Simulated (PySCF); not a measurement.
# C5H6 (Cyclopropylacetylene): PBE0/6-31G(d) (spherical functions)

Wanted: a structure relaxation of C5H6 (Cyclopropylacetylene). The job is set up through a Python script.

The results are computed with PySCF 2.14.0.

1 further run of the same task is left out (it didn't finish).

**What was measured.**

From NIST CCCBDB, for the gas: dipole moment 0.89 D.

The results are compared with them further down.

## (1) Starting point

C5H6: 11 atoms, total charge 0, spin state singlet. SMILES: `C#CC1CC1`. Geometry: relaxed at GFN2-xTB. The run starts from this shape.

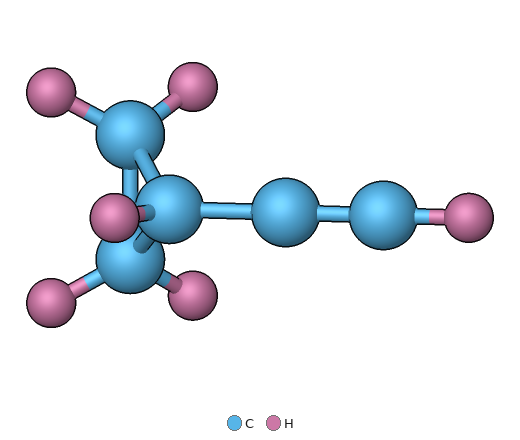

Viewed from a chosen angle; carbon blue, hydrogen pink.

## (2) A geometry optimisation at PBE0/6-31G(d) (spherical functions)

The input, run.py:

```python
# Cyclopropylacetylene
from pyscf import gto, dft
from pyscf.geomopt.geometric_solver import kernel as optimise

mol = gto.M(
    atom='''
C     -0.876620     2.323460     0.191590
C     -0.252010     1.304720     0.275870
C      0.491980     0.089500     0.370560
C     -0.243570    -1.225240     0.354640
C      0.572210    -0.818370    -0.829130
H     -1.423990     3.214670     0.119190
H      1.370550     0.164420     1.001710
H      0.122740    -2.016780     0.990860
H     -1.319000    -1.196270     0.265030
H      1.506050    -1.326860    -1.016040
H      0.051650    -0.513250    -1.724270
''',
    charge=0,
    basis='6-31g*',
    spin=0,
    verbose=3,
    max_memory=1860,
)

ks = dft.RKS(mol)
ks.xc = 'pbe0'
ks.grids.level = 2
ks.conv_tol = 1e-10
converged, mol_eq = optimise(ks, maxsteps=60, convergence_set='GAU_TIGHT')
print('converged:', converged)
print(mol_eq.tostring())

ks.reset(mol_eq)
mol = mol_eq
ks.kernel()
if not ks.converged:
    ks = ks.newton().run(ks.mo_coeff, ks.mo_occ)
etot = ks.e_tot
print('E(%s) = %.9f' % ('PBE0', etot))
```

Run with:

```
$ OMP_NUM_THREADS=1 python run.py
```

Standard output:

```text
convergence_set           GAU_TIGHT
maxiter                   60
----------------------------------------------------------
Custom engine selected.
Bonds will be generated from interatomic distances less than 1.20 times sum of covalent radii
33 internal coordinates being used (instead of 33 Cartesians)
Internal coordinate system (atoms numbered from 1):
Distance 1-2
Distance 1-6
Distance 2-3
Distance 3-4
Distance 3-5
Distance 3-7
Distance 4-5
Distance 4-8
Distance 4-9
Distance 5-10
Distance 5-11
Angle 2-3-4
Angle 2-3-5
Angle 2-3-7
Angle 4-3-5
Angle 4-3-7
Angle 5-3-7
Angle 3-4-5
Angle 3-4-8
Angle 3-4-9
Angle 5-4-8
Angle 5-4-9
Angle 8-4-9
Angle 3-5-4
Angle 3-5-10
Angle 3-5-11
Angle 4-5-10
Angle 4-5-11
Angle 10-5-11
LinearAngleX 2-1-6
LinearAngleY 2-1-6
LinearAngleX 1-2-3
LinearAngleY 1-2-3
Dihedral 2-3-4-5
Dihedral 2-3-4-8
Dihedral 2-3-4-9
Dihedral 5-3-4-8
Dihedral 5-3-4-9
Dihedral 7-3-4-5
Dihedral 7-3-4-8
Dihedral 7-3-4-9
Dihedral 2-3-5-4
Dihedral 2-3-5-10
Dihedral 2-3-5-11
Dihedral 4-3-5-10
Dihedral 4-3-5-11
Dihedral 7-3-5-4
Dihedral 7-3-5-10
Dihedral 7-3-5-11
Dihedral 3-4-5-10
Dihedral 3-4-5-11
Dihedral 8-4-5-3
Dihedral 8-4-5-10
Dihedral 8-4-5-11
Dihedral 9-4-5-3
Dihedral 9-4-5-10
Dihedral 9-4-5-11
Translation-X 1-11
Translation-Y 1-11
Translation-Z 1-11
Rotation-A 1-11
Rotation-B 1-11
Rotation-C 1-11
> ===== Optimization Info: ====
> Job type: Energy minimization
> Maximum number of optimization cycles: 60
> Initial / maximum trust radius (Angstrom): 0.100 / 0.300
> Convergence Criteria:
> Will converge when all 5 criteria are reached:
>  |Delta-E| < 1.00e-06
>  RMS-Grad  < 1.00e-05
>  Max-Grad  < 1.50e-05
>  RMS-Disp  < 4.00e-05
>  Max-Disp  < 6.00e-05
> === End Optimization Info ===

[... 9 lines left out ...]
WARN: Mole.unit (angstrom) is changed to Bohr
[... 1 line left out ...]
converged SCF energy = -193.792391673622
[... 9 lines left out ...]
Step    0 : Gradient = 7.732e-03/1.523e-02 (rms/max) Energy = -193.7923916736
[... 10 lines left out ...]
converged SCF energy = -193.793257403225
[... 20 lines left out ...]
converged SCF energy = -193.793293014223
[... 20 lines left out ...]
converged SCF energy = -193.793305799787
[... 20 lines left out ...]
converged SCF energy = -193.793306466214
[... 20 lines left out ...]
converged SCF energy = -193.793306957228
[... 20 lines left out ...]
converged SCF energy = -193.79330697187
[... 20 lines left out ...]
converged SCF energy = -193.793306985006
[... 20 lines left out ...]
converged SCF energy = -193.79330698831
[... 20 lines left out ...]
converged SCF energy = -193.793306981782
[... 21 lines left out ...]
converged SCF energy = -193.793306977808
[... 20 lines left out ...]
converged SCF energy = -193.793306986168
[... 20 lines left out ...]
converged SCF energy = -193.793306995374
[... 20 lines left out ...]
converged SCF energy = -193.793307006024
[... 20 lines left out ...]
converged SCF energy = -193.793307013551
[... 20 lines left out ...]
converged SCF energy = -193.793307014023
[... 2 lines left out ...]
0 C    -0.0000032107     0.0000017250    -0.0000008799
1 C     0.0000001057     0.0000027770    -0.0000021849
2 C    -0.0000000233     0.0000010925     0.0000019766
[... 7 lines of this table left out ...]
10 H     0.0000014917     0.0000002394    -0.0000006906
----------------------------------------------
cycle 16: E = -193.793307014  dE = -4.72369e-10  norm(grad) = 8.57187e-06
Step   15 : Displace = 5.748e-05/1.175e-04 (rms/max) Trust = 9.950e-05 (=) Grad = 1.810e-06/3.742e-06 (rms/max) E (change) = -193.7933070140 (-4.724e-10) Quality = 0.208
Hessian Eigenvalues: 4.44696e-03 1.57060e-02 3.28311e-02 ... 4.21388e-01 4.57555e-01 1.13103e+00

Geometry optimization cycle 17
Cartesian coordinates (Angstrom)
 Atom        New coordinates             dX        dY        dZ
   C  -0.882302   2.344450   0.200949   -0.000030  0.000027 -0.000101
   C  -0.258997   1.311507   0.274316   -0.000009  0.000046 -0.000034
   C   0.482548   0.084825   0.362681    0.000023  0.000072  0.000025
[... 7 lines of this table left out ...]
   H   0.046092  -0.522028  -1.734441    0.000086 -0.000009  0.000040
converged SCF energy = -193.793307013594
--------------- RKS_Scanner gradients ---------------
         x                y                z
0 C    -0.0000022505    -0.0000009658    -0.0000030160
1 C     0.0000020044    -0.0000010663    -0.0000010895
2 C    -0.0000010683     0.0000036808     0.0000019712
[... 7 lines of this table left out ...]
10 H     0.0000016877     0.0000000150     0.0000000156
----------------------------------------------
cycle 17: E = -193.793307014  dE = 4.2894e-10  norm(grad) = 8.84462e-06
Step   16 : Displace = 1.226e-05/2.665e-05 (rms/max) Trust = 2.874e-05 (-) Grad = 1.615e-06/3.429e-06 (rms/max) E (change) = -193.7933070136 (+4.289e-10) Quality = -1.875
Hessian Eigenvalues: 4.44696e-03 1.57060e-02 3.28311e-02 ... 4.21388e-01 4.57555e-01 1.13103e+00
Converged! =D

converged: True
C          -0.88230187        2.34444996        0.20094865
C          -0.25899739        1.31150683        0.27431558
C           0.48254846        0.08482544        0.36268105
[... 7 lines of this table left out ...]
H           0.04609215       -0.52202766       -1.73444146
converged SCF energy = -193.793307013691
E(PBE0) = -193.793307014
```

It took 94 s on 1 thread of AMD EPYC 9R45 (Zen 5), shared host; peak memory 0.83 GiB.

Steps, from the record of the run:

| step | energy from the first frame kept (eV) | largest force (eV/Å) |
| --- | --- | --- |
| 0 | 0.0000 | 0.7830 |
| 1 | -0.0236 | 0.2020 |
| 2 | -0.0245 | 0.1101 |
| 3 | -0.0249 | 0.0186 |
| 4 | -0.0249 | 0.0129 |
| 5 | -0.0249 | 0.0033 |
| 6 | -0.0249 | 0.0010 |
| 7 | -0.0249 | 0.0018 |
| 8 | -0.0249 | 0.0027 |
| 9 | -0.0249 | 0.0032 |
| 10 | -0.0249 | 0.0026 |
| 11 | -0.0249 | 0.0021 |
| 12 | -0.0249 | 0.0017 |
| 13 | -0.0249 | 0.0013 |
| 14 | -0.0249 | 0.0006 |
| 15 | -0.0249 | 0.0002 |
| 16 | -0.0249 | 0.0002 |

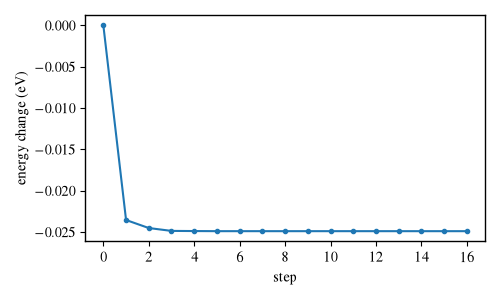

Energy along the run.

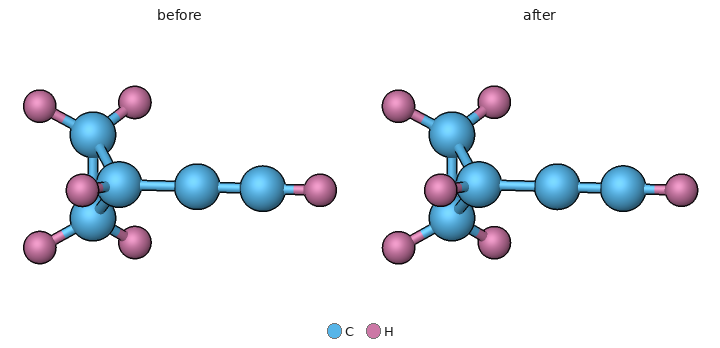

Before and after, at one scale.

After the run. Bond lengths: C1–C2 1.209 Å, C2–C3 1.436 Å, C3–C4 1.514 Å, C3–C5 1.514 Å, C4–C5 1.493 Å, C1–H6 1.067 Å, C3–H7 1.088 Å, C4–H8 1.086 Å, C4–H9 1.085 Å, C5–H10 1.086 Å, C5–H11 1.085 Å. Some angles: C1–C2–C3 179.9°, C2–C3–C4 120.0°, C2–C3–C5 120.0°, C4–C3–C5 59.1°, C3–C4–C5 60.5°, C3–C5–C4 60.5°, C2–C1–H6 179.9°, C2–C3–H7 114.8°, C4–C3–H7 115.9°, C5–C3–H7 115.9°.

## (3) Results

At PBE0/6-31G* (spherical functions):

| quantity | value |
| --- | --- |
| total energy at the end | -193.79331 Eh |
| dipole moment | 0.87 D |
| HOMO energy | -6.86 eV |
| LUMO energy | 1.59 eV |
| HOMO–LUMO gap | 8.45 eV |

At the final geometry: Bond lengths: C1–C2 1.209 Å, C2–C3 1.436 Å, C3–C4 1.514 Å, C3–C5 1.514 Å, C4–C5 1.493 Å, C1–H6 1.067 Å, C3–H7 1.088 Å, C4–H8 1.086 Å, C4–H9 1.085 Å, C5–H10 1.086 Å, C5–H11 1.085 Å. Some angles: C1–C2–C3 179.9°, C2–C3–C4 120.0°, C2–C3–C5 120.0°, C4–C3–C5 59.1°, C3–C4–C5 60.5°, C3–C5–C4 60.5°, C2–C1–H6 179.9°, C2–C3–H7 114.8°, C4–C3–H7 115.9°, C5–C3–H7 115.9°. The optimisation took 16 steps and changed the energy by -0.025 eV. The measured dipole moment is 0.89 D (NIST CCCBDB); the computed value is 0.02 D (2.1 %) too low.
